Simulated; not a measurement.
# How the lattice of Ca takes up heat

Calcium (Ca) in the cubic space group Fm3̄m, a = 5.528 Å. The phonons behind the curve were computed with PBE by density-functional perturbation theory on 6 × 6 × 6 wavevectors (a plane-wave cutoff of 762 eV and 12 × 12 × 12 k-points).

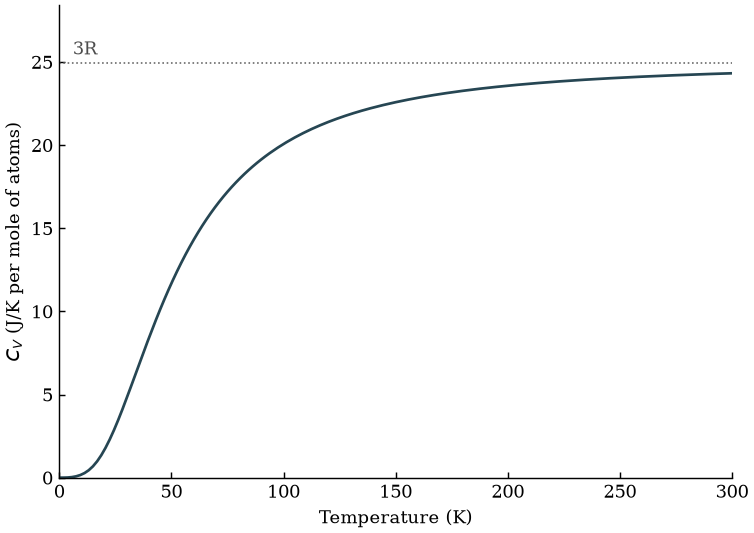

At 300 K the heat capacity is 24.3 J/K per mole of atoms, 97 % of the classical 3R = 24.9. It passes half of the classical value at 53 K. The highest phonon frequency is 164 cm⁻¹, which corresponds to 236 K: far below that temperature the stiffest modes are hardly excited. All of this is harmonic, at constant volume.

The run (DFPT phonons, PBE, Ca, 1 atom, k-mesh 12×12×12, cutoff 761.9 eV, q-mesh 6×6×6) took 1.7 min on 8 threads of Arm Neoverse V2, shared host.
